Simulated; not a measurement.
# From PBE to G0W0: MgI2 (layers cut from the bulk crystal), part 2 of 2

Wanted: the gap of MgI2 (layers cut from the bulk crystal) with a many-body correction, and the time that it takes.

PBE, then G0W0 on it, plane waves, PAW. Known limits of the many-body steps: finite bands, screening cutoff and k mesh; no spin-orbit coupling in G0W0; screening cutoff under 40 eV in some runs.

So far. Step 2 (Relaxing the structure): The program's warnings for this run: band table not solved further. Step 3 (Bands along the symmetry lines): Over mesh and path the gap is 3.640 eV, from k = Γ to k = (0.500, 0.000, 0.000). The least direct gap found is 4.085 eV, at k = Γ.

### Step 4. One-shot GW

G0W0 replaces the xc potential by a self-energy built once from the orbitals of the start. Levels are corrected in the window of bands that the input names, at points of the mesh.

This step: G0W0 on PBE, plane waves, PAW; PAW set soft_1.

File input.yaml:

```yaml
crystal:
  lattice:
    - [4.1332292702, 0.0, 0.0]
    - [-2.0666146351, 3.5794815476, 0.0]
    - [0.0, 0.0, 29.9]
  atoms:
    - { symbol: I, position: [0.6666666667, 0.3333333333, 0.4437708976] }
    - { symbol: Mg, position: [0.0, 0.0, 0.5] }
    - { symbol: I, position: [0.3333333333, 0.6666666667, 0.5562291024] }
  periodic: [true, true, false]
kpoints:
  mp_grid: { grid: [6, 6, 1] }
hamiltonian:
  xc: pbe
  pseudopotentials: { kind: paw, paw: { folder: soft_1 } }
scf:
  occupations: { method: fixed }
  convergence: { dr2_threshold: 1.0e-10 }
gw:
  n_empty_bands: 526
  ecut_chi: 65.0
  qp_bands: [v2, c2]
  qp_kpoints: band_edges
  screening: { model: contour_deformation }
```

Launch:

```
dft run input.yaml --threads 3 --pin off --max-ram 92160MiB --backend cuda --events-out ev --progress --plain --runs-dir out --devices 1 --max-vram 13GiB
```

Numbers of over 12 decimals in the logs are rounded to 6 here.

Output:

```text
GPUs: using 1 of 1 available (devices: 1).
[...]
GPU FFT provider: cuFFT
GPU libraries: cuBLAS 13.8.2, cuFFT 12.4.0, cuSOLVER 12.3.4
Crystal: 3 atoms, lattice volume = 442.365 Å³
Basis set: ecut = 420 eV, 8547 PW (Γ)
Bands: 27, of which v1, the nominal top of the filled ones, is band 22 counted from 1 (21 counted from 0)
Symmetry: 12 space group operations
[...]
k-points: 7 of 36
[...]
GPU buffer pool allocated for 180000 grid points (all kernels)
[...]
SCF iter   9: F=-16953.011945 eV  HF=-16953.011945 eV  |F-HF|=2.91e-11  |Δ(HF+E_count)|=  7.20e-10  Δρ=3.07e-8  dr2=4.06e-12  ethr=1.00e-12  ⟨swp⟩=29.3  Hψ=1594  notcnv=0
SCF 1 converged in 9 iterations: F = -16953.011945 eV  dr2 = 4.06e-12
[...]
the band table was solved once the SCF had ended and its energy, with any forces and stress, was formed, with the checks that follow a solve (1205 applications of the Hamiltonian). They found nothing against the state; the energy, forces and stress were not computed again (output.eigenvalues in the input reference)
[...]
G₀W₀ screening: q 1/7
[... further progress lines ...]
SCF converged after 9 iterations
Free energy (F): -16953.011945 eV
[...]
Internal energy: -16953.011945 eV  (E = F + TS)
E sigma→0 (E₀):  -16953.011945 eV
Fermi energy:    -6.345027 eV
[...]
--- Band table (eV; the first three rows and the last of 7) ---
  k-point 0: bands = [... 18 lower, -6.6169, -6.6169, -6.3450, -6.3450, -2.2594, -1.3987 (-1.3987°), -0.3890 (-0.3961°), -0.3146, ... 1 higher]
  k-point 1: bands = [... 18 lower, -7.1518, -6.9378, -6.9118, -6.4373, -1.6067 (-1.6067°), -0.8617 (-0.8618°), -0.2717 (-0.2739°), -0.1581, ... 1 higher]
  k-point 2: bands = [... 18 lower, -7.9055, -7.3405, -6.9739, -6.6908, -2.2523, -0.8733, -0.3703 (-0.3702°), 0.5242, ... 1 higher]
  k-point 6: bands = [... 18 lower, -8.8179, -8.3294, -7.1620, -7.1620, -1.9237, 0.0585, 0.0585, 1.6953, ... 1 higher]
  ° read free of the cell's end (the report's vacuum.weakly_bound_levels)
--- G₀W₀: contour deformation, 6 samples at zero and on the imaginary axis and 2 off it, 36 q-points, 526 empty bands' worth ---
  eigenvalues of the whole cell's RPA ε∞ on this k-mesh (on a slab, of 1 + 4πα/V) = 1.1659, 1.7228, 1.7228; static W/v taken at q = 0 is 0.717881
  gw.qp_kpoints: band_edges: 6 of 7 stored k-points solved, in 1 pass; an edge of the gap read off the rows below is read off those points alone
    valence top: of the k-points left out ik 5 came nearest to being solved in a further pass, in band 22 (counted from 1, as in the quasiparticle table): it holds the edge there only if its correction is more favourable than any solved in that band by at least 0.605 eV; those differ by 0.137 eV
    conduction bottom: of the k-points left out ik 5 came nearest to being solved in a further pass, in band 23 (counted from 1, as in the quasiparticle table): it holds the edge there only if its correction is more favourable than any solved in that band by at least 0.659 eV; those differ by 0.171 eV
    ik  band        ε_KS         Σx   Σc(E_QP)       V_xc       Z   E_QP_lin       E_QP  E_QP is
     0    21     -6.3450   -17.7463     1.4741   -15.0420  0.8003    -7.5966    -7.5751  root
     0    22     -6.3450   -17.7463     1.4741   -15.0420  0.8003    -7.5966    -7.5751  root
     0    23     -2.2594    -6.3821    -2.9121   -10.2534  0.8374    -1.2899    -1.3002  root
     0    24     -1.3987    -5.5967    -3.1940    -9.6887  0.8281    -0.4910    -0.5007  root
     1    21     -6.9118   -17.2712     1.6053   -14.3645  0.7946    -8.2402    -8.2132  root
     1    22     -6.4373   -17.6704     1.5023   -14.9271  0.7993    -7.7006    -7.6782  root
     1    23     -1.6067    -7.1872    -3.0974   -11.3472  0.8241    -0.5298    -0.5442  root
     1    24     -0.8617    -4.2942    -2.8469    -7.9502  0.8402    -0.0447    -0.0527  root
     2    21     -6.9739   -17.0884     1.6681   -14.0599  0.7947    -8.3650    -8.3342  root
     2    22     -6.6908   -17.4657     1.5722   -14.6176  0.7966    -7.9916    -7.9666  root
     2    23     -2.2523    -6.4438    -3.1166   -10.5480  0.8206    -1.2529    -1.2647  root
     2    24     -0.8733    -4.5498    -2.9485    -8.3359  0.8361    -0.0271    -0.0357  root
     3    21     -7.1053   -16.9621     1.6943   -13.8964  0.7931    -8.5084    -8.4767  root
     3    22     -6.8184   -17.3794     1.6090   -14.4777  0.7952    -8.1375    -8.1111  root
     3    23     -2.7050    -6.3199    -2.9996   -10.2746  0.8237    -1.7395    -1.7499  root
     3    24     -0.8856    -5.3910    -3.1086    -9.4038  0.8283     0.0289     0.0187  root
     4    21     -7.1048   -17.0488     1.6710   -14.0311  0.7925    -8.4815    -8.4514  root
     4    22     -6.8016   -17.1981     1.6059   -14.2726  0.7965    -8.1489    -8.1213  root
     4    23     -1.5174    -7.6154    -3.3039   -12.0457  0.8110    -0.3735    -0.3911  root
     4    24     -0.3816    -3.3961    -2.5373    -6.6730  0.8498     0.3648     0.3580  root
     6    21     -7.1620   -17.0196     1.7155   -13.9368  0.7919    -8.5612    -8.5293  root
     6    22     -7.1620   -17.0196     1.7155   -13.9368  0.7919    -8.5612    -8.5293  root
     6    23     -1.9237    -6.8705    -3.1219   -11.0490  0.8171    -0.8528    -0.8672  root
     6    24      0.0585    -5.1873    -3.1466    -9.3033  0.8231     1.0418     1.0279  root
```

Run time: 48 s. Hardware: 1 × NVIDIA H100 80GB HBM3 (shared by 6 runs) with 3 threads of AMD EPYC 7R13 (Zen 3), shared host; peak memory 2.2 GiB; 79 s of CPU time.

Numbers from this step:

| Quantity | Value |
| --- | --- |
| bands summed | 548 |
| plane waves in the screening matrix | 537 |
| q-points in the mesh | 36 |
| G0W0 gap over the corrected points | 5.825 eV |
| k of the valence top | 0, 0, 0 |
| k of the conduction bottom | 0, -0.5, 0 |
| starting gap on the mesh | 3.640 eV |
| Z at the valence top | 0.8003 |
| Z at the conduction bottom | 0.8237 |
| least direct G0W0 gap over the corrected points | 6.275 eV |

Over 6 of 7 irreducible mesh points the G0W0 gap is 5.825 eV, from k = Γ to k = (0.000, -0.500, 0.000). The PBE gap of this run on the mesh is 3.640 eV. The two states that bound the G0W0 gap lie that far apart at the start, so the correction of the gap is 5.825 − 3.640 = +2.185 eV.

Labels follow the order of the start: v1 is the top filled band, c1 the lowest empty one; levels that stay degenerate share a row, the window can cut a multiplet, doubted levels are not marked in this list, bands outside the window were not corrected, and the list may be a part of the corrected levels. The levels before and after the correction (eV, zero at the valence-band top of each column):

```tsv
	conduction bottom	valence top
Kohn-Sham	3.64	0.00
G0W0	5.83	0.00
```

```tsv
	level	occupation	energy (eV)
Kohn-Sham	Γ v2-v1	2	0.000
Kohn-Sham	Γ c1	0	4.086
Kohn-Sham	Γ c2	0	4.946
Kohn-Sham	(0 -0.5 0) v2	2	-0.760
Kohn-Sham	(0 -0.5 0) v1	2	-0.473
Kohn-Sham	(0 -0.5 0) c1	0	3.640
Kohn-Sham	(0 -0.5 0) c2	0	5.459
G0W0	Γ v2-v1	2	0.000
G0W0	Γ c1	0	6.275
G0W0	Γ c2	0	7.074
G0W0	(0 -0.5 0) v2	2	-0.902
G0W0	(0 -0.5 0) v1	2	-0.536
G0W0	(0 -0.5 0) c1	0	5.825
G0W0	(0 -0.5 0) c2	0	7.594
```

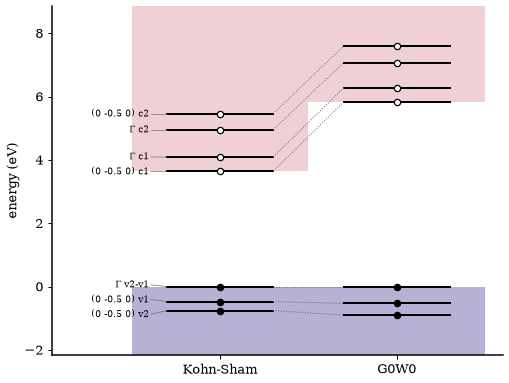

Levels before and after the correction. Shaded: valence and conduction bands. Filled marks are occupied levels, open marks empty ones.

The parts of the quasiparticle energy for the two states that bound the G0W0 gap, in eV on the run's own scale (QP = start + Σx + Σc − Vxc, with Σc at the quasiparticle energy):

```tsv
edge	k	band	start	Σx	Σc	Vxc	Z	QP
valence top	Γ	21	−6.345	−17.746	1.474	−15.042	0.800	−7.575
conduction bottom	(0.000, -0.500, 0.000)	23	−2.705	−6.320	−3.000	−10.275	0.824	−1.750
```

### Step 5. Spin-orbit coupling in PBE

This run has two-component orbitals with spin-orbit coupling.

This step: DFT, PBE with spin-orbit coupling, plane waves, PAW; PAW set soft_1.

File input.yaml:

```yaml
crystal:
  lattice:
    - [4.1332292702, 0.0, 0.0]
    - [-2.0666146351, 3.5794815476, 0.0]
    - [0.0, 0.0, 29.9]
  atoms:
    - { symbol: I, position: [0.6666666667, 0.3333333333, 0.4437708976] }
    - { symbol: Mg, position: [0.0, 0.0, 0.5] }
    - { symbol: I, position: [0.3333333333, 0.6666666667, 0.5562291024] }
  periodic: [true, true, false]
kpoints:
  mp_grid: { grid: [6, 6, 1] }
  band_path:
    path: [[0.0, 0.0, 0.0], [0.5, 0.0, 0.0], [0.3333333333, 0.3333333333, 0.0]]
    npoints: 1
hamiltonian:
  xc: pbe
  pseudopotentials: { kind: paw_fr, paw: { folder: soft_1 } }
scf:
  occupations: { method: fixed }
  n_extra_bands: 10
magnetization:
  noncollinear: true
  spin_orbit: true
output:
  eigenvalues: true
  forces: true
  stress: true
```

Output:

```text
[...]
GPUs: using 1 of 1 available (devices: 1).
[...]
non-collinear run that drives no moment, with spin-orbit: no starting moment large enough to seed its density (crystal.atoms[].spin), no starting occupations that ask for one, no magnetisation constraint and no magnetic field, so the semilocal B_xc is pinned to zero
[...]
GPU FFT provider: cuFFT
GPU libraries: cuBLAS 13.8.2, cuFFT 12.4.0, cuSOLVER 12.3.4
Crystal: 3 atoms, lattice volume = 442.365 Å³
Basis set: ecut = 420 eV, 8547 PW (Γ), exchange–correlation on 60×60×400 points (8 copies of the dense FFT grid, shifted against one another)
Bands: 54, of which v1, the nominal top of the filled ones, is band 44 counted from 1 (43 counted from 0)
Symmetry: 12 space group operations + 12 with time reversal
[...]
k-points: 7 of 36
Projection manifold: j_resolved (fully-relativistic pseudo-atomic orbitals)
[...]
GPU buffer pool allocated for 180000 grid points (all kernels)
[...]
SCF iter   1: F=—  HF=-16959.251547 eV  |F-HF|=—  |Δ(HF+E_count)|=         —  Δρ=7.95e-3  dr2=5.43e-1  dr2_m=0.00e0 (ungated)  ethr=1.26e-3  |M|=0.00e0 ∫|m|=0.00e0 μB  |m|>n=0.0e0 m-floor=0.0e0 τ_xc=0.0e0  β_m=0.30  ⟨swp⟩=3.0  Hψ=1314  notcnv=0  defer=44
[...]
spin=Noncollinear: Resta preconditioning applied to the charge; magnetization (m_x, m_y, m_z) channels mix plain (no charge-response kernel on spin).
SCF iter   2: F=—  HF=-16959.150667 eV  |F-HF|=—  |Δ(HF+E_count)|=   1.01e-1  Δρ=5.22e-3  dr2=1.87e-1  dr2_m=0.00e0 (ungated)  ethr=1.23e-3  |M|=0.00e0 ∫|m|=0.00e0 μB  |m|>n=0.0e0 m-floor=0.0e0 τ_xc=0.0e0  β_m=0.51  ⟨swp⟩=3.1  Hψ=247  notcnv=0  defer=42
[...]
SCF iter   7: F=-16959.123380 eV  HF=-16959.123380 eV  |F-HF|=2.64e-9  |Δ(HF+E_count)|=   7.76e-7  Δρ=3.14e-6  dr2=6.36e-8  dr2_m=0.00e0 (ungated)  ethr=2.27e-10  |M|=0.00e0 ∫|m|=0.00e0 μB  |m|>n=0.0e0 m-floor=0.0e0 τ_xc=0.0e0  ⟨swp⟩=30.6  Hψ=1884  notcnv=0
SCF 1 converged in 7 iterations: F = -16959.123380 eV  dr2 = 6.36e-8
[...]
SCF converged after 7 iterations
Magnetization: |M| = 0.0000 μB,  M = (+0.0000, +0.0000, +0.0000) μB
Absolute magnetization: 0.0000 μB (∫|m|)
  site 0: m = (+0.0000, +0.0000, +0.0000) μB, |m| = 0.0000 μB  (R = 1.20 Å)
  site 1: m = (+0.0000, +0.0000, +0.0000) μB, |m| = 0.0000 μB  (R = 1.20 Å)
  site 2: m = (+0.0000, +0.0000, +0.0000) μB, |m| = 0.0000 μB  (R = 1.20 Å)
Free energy (F): -16959.123380 eV
[...]
Internal energy: -16959.123380 eV  (E = F + TS)
E sigma→0 (E₀):  -16959.123380 eV
Fermi energy:    -5.980411 eV
[...]
--- Forces (eV/Å), atoms counted from 1 ---
  atom   1  I     -0.00000000    -0.00000000    -0.09704162
  atom   2  Mg     0.00000000     0.00000000     0.00000000
  atom   3  I     -0.00000000     0.00000000     0.09704162
  max |Σ_I F_I| component: 4.63e-18 eV/Å
--- 2D stress c σ (N/m, compression-positive) ---
        0.878691       0.000000       0.000000
        0.000000       0.878691       0.000000
        0.000000       0.000000       0.000000
  P = ½ c Tr σ = 0.8787 N/m
--- Band table (eV; the first three rows and the last of 7) ---
  k-point 0: bands = [... 40 lower, -6.2657, -6.2657, -5.9804, -5.9804, -2.2476, -2.2476, -1.3904 (-1.3904°), -1.3904 (-1.3904°), ... 6 higher]
  k-point 1: bands = [... 40 lower, -6.6694, -6.6694, -6.2676, -6.2676, -1.5977 (-1.5977°), -1.5977 (-1.5977°), -0.8565 (-0.8565°), -0.8565 (-0.8565°), ... 6 higher]
  k-point 2: bands = [... 40 lower, -7.0614, -7.0614, -6.4854, -6.4854, -2.2423, -2.2423, -0.8684, -0.8684, ... 6 higher]
  k-point 6: bands = [... 40 lower, -7.1781, -7.1781, -7.0307, -7.0307, -1.9219, -1.9219, 0.0371, 0.0371, ... 6 higher]
  ° read free of the cell's end (the report's vacuum.weakly_bound_levels)
```

It took 9.4 s on 1 × NVIDIA H100 80GB HBM3 (shared by 6 runs) with 3 threads; peak memory 1.1 GiB; 14 s of CPU time.

This step gave:

```
gap                             : 3.286 eV
valence top at                  : Γ
conduction bottom at            : M
least direct gap                : 3.733 eV
cell height                     : 29.9 Å
thickness between outer atoms   : 3.363 Å
ionisation potential (top face) : 5.980 eV
electron affinity (top face)    : 2.694 eV
```

Over mesh and listed points the gap is 3.286 eV, from k = Γ to k = (0.500, 0.000, 0.000). The least direct gap found is 3.733 eV, at k = Γ. PBE+SOC against PBE: 3.286 − 3.640 = −0.354 eV, with the same mesh, set of files (read in its fully relativistic form for the spin-orbit run) and cutoff, and both edges at the same k points. The spin-orbit run sees mesh and listed points alone, so its gap is an upper bound: the coupling can move an edge off these points, and the change over the zone, its sign included where it is small, is not known.

### Step 6. The runs together

Each gap is the least one over the points named; times are wall times on shared hosts, not benchmarks. A G0W0 time includes the run's own self-consistent start. Runs with listed points see these and the mesh alone, so an edge that moves elsewhere is missed. Rows marked * are further runs, not shown as steps, whose inputs differ from the G0W0 step on the same start in the columns given; solver thresholds can differ too. Symmetry makes (0.500, 0.000, 0.000) and (0.000, -0.500, 0.000) one point.

```tsv
level	mesh	files, cutoff	bands summed, screening	points	gap (eV)	valence top	conduction bottom	least direct gap (eV)	time
PBE	6×6×1	soft_1 PAW, 420 eV	-	mesh and path	3.640	Γ	(0.500, 0.000, 0.000)	4.085	7 s
PBE+SOC	6×6×1	soft_1 PAW, 420 eV	-	mesh and listed points	3.286	Γ	(0.500, 0.000, 0.000)	3.733	9.4 s
G0W0@PBE*	6×6×1	soft_1 PAW, 420 eV	238, 36 eV	6 of 7 irreducible mesh points	5.700	Γ	(0.000, -0.500, 0.000)	6.090	27 s
G0W0@PBE	6×6×1	soft_1 PAW, 420 eV	548, 65 eV	6 of 7 irreducible mesh points	5.825	Γ	(0.000, -0.500, 0.000)	6.275	48 s
```

### Step 7. What came out

```json
{
 "PBE gap over mesh and path": "3.640 eV, from k = Γ to k = (0.500, 0.000, 0.000)",
 "G0W0@PBE gap over 6 of 7 irreducible mesh points": "5.825 eV, from k = Γ to k = (0.000, -0.500, 0.000)",
 "PBE+SOC gap over mesh and listed points": "3.286 eV",
 "GW settings": "6×6×1 mesh, 526 empty bands, screening to 65 eV, PAW set soft_1 files",
 "known limits": "finite bands, screening cutoff and k mesh; no spin-orbit coupling in G0W0; screening cutoff under 40 eV in some runs"
}
```

What this shows: Over 6 of 7 irreducible mesh points the G0W0 gap is 5.825 eV, from k = Γ to k = (0.000, -0.500, 0.000). The PBE gap of this run on the mesh is 3.640 eV. The two states that bound the G0W0 gap lie that far apart at the start, so the correction of the gap is 5.825 − 3.640 = +2.185 eV. The valence state moves by −7.575 − (−6.345) = −1.230 eV and the conduction state by −1.750 − (−2.705) = +0.955 eV, on the run's own scale; with 238 bands the edge states move by −0.913 and +1.146 eV, so the split between the edges depends on the bands and cutoff. Both edges that PBE shows over mesh and path lie at k points where levels were corrected. Levels at other points were not corrected, so a lower G0W0 gap elsewhere in the zone is not ruled out. From 238 bands and 36 eV to 548 bands and 65 eV the gap moves by 5.825 − 5.700 = +0.125 eV; bands and screening cutoff rise together, so their parts are not told apart. Two runs can't test a law of convergence, so the limit is not known. PBE+SOC against PBE: 3.286 − 3.640 = −0.354 eV, with the same mesh, set of files (read in its fully relativistic form for the spin-orbit run) and cutoff, and both edges at the same k points. The spin-orbit run sees mesh and listed points alone, so its gap is an upper bound: the coupling can move an edge off these points, and the change over the zone, its sign included where it is small, is not known. What spin-orbit coupling does to the G0W0 levels was not computed, so no sum with the G0W0 gap is formed. The G0W0 runs are scalar-relativistic. No pair of G0W0 runs that differ in the mesh alone is shown (6×6×1 is a supercell whose nearest images lie 25 Å apart), so the error from the mesh is not known here. G0W0 is shown with one set of atomic data (soft_1 PAW), so the error from the files is not known here. A screening cutoff under 40 eV is crude: G0W0@PBE with 238 bands at 36 eV.

[Paths, hosts, dates, memory and timing lines, banners, echoed tables and standing remarks are left out of the program output.]

[Logs are printed without paths, hosts, clocks, repeated set-up lines and the standing remarks that a program may print on its own settings, such as how far it seeks lower states.]

[Runs of the session that timed out or met a known fault of the program may be left out.]

[Cells called generated may have been cut or substituted from an entry of the Crystallography Open Database or the Materials Project.]

[Hosts, paths, dates, database ids (printed as entryN), source tags and the programs' standing remarks are cut or masked in the printed files.]
